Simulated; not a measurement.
Ti

Input file:

```
crystal:
  lattice:
    - [-1.6276186075, 1.6276186075, 1.6276186075]
    - [1.6276186075, -1.6276186075, 1.6276186075]
    - [1.6276186075, 1.6276186075, -1.6276186075]
  atoms:
    - { symbol: Ti, position: [0.0, 0.0, 0.0] }
basis:
  ecutwfc: 520.0
kpoints:
  mp_grid: { grid: [22, 22, 22] }
hamiltonian:
  xc: pbe
  pseudopotentials: { kind: paw, paw: { folder: soft_1 } }
scf:
  occupations: { method: gaussian, width: 0.15 }
output:
  forces: true
  stress: true
  eigenvalues: true
  write_density: true
  write_potential: true
  elf: true
  volumetric_format: npy
```

Run with:

```sh
dft run input.yaml --threads 1 --pin off --max-ram 2048MiB --backend cpu --events-out ev --progress --plain --runs-dir out
```

Below, planes, directions and counts refer to the conventional cell (a = 3.26 Å, b = 3.26 Å, c = 3.26 Å, α = 90.00°, β = 90.00°, γ = 90.00°).

Space group Im-3m; computed without spin polarisation; PAW files of the earlier set (soft_1).

All numbers below come from DFT PBE, scalar-relativistic, plane waves, PAW.

What will maps of the valence pseudo-density and electron localisation function show?

Ti–Ti (2.82 Å): ρ is about 0.19 e/Å³ halfway; the ELF is about 0.20 at the midpoint (no localised pair shows between them).

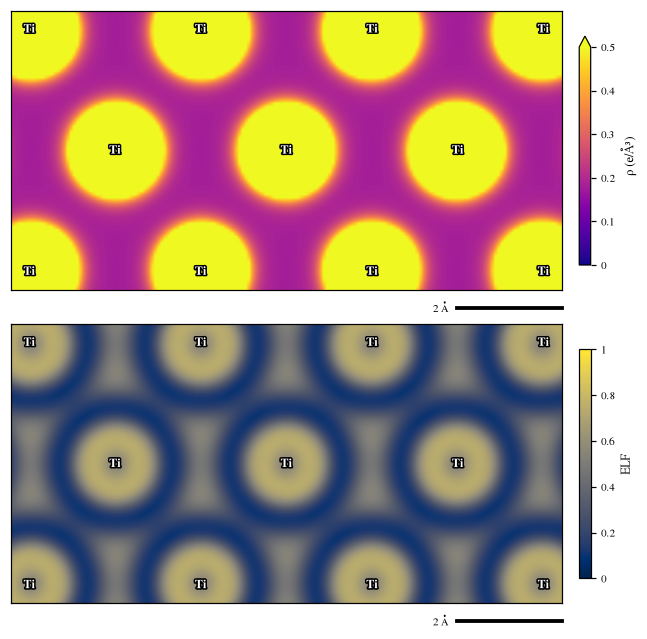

Computed valence pseudo-density and electron localisation function on the (011̄) plane of the conventional cell, in this order. 

The density is the valence pseudo-density of a PAW calculation; it isn't the true density close to the nuclei.

Timing: the PBE single point behind this took 11 s (wall time) on one thread of Arm Neoverse N1, with a peak memory of 0.35 GiB. The host was shared, and the program was a development build.
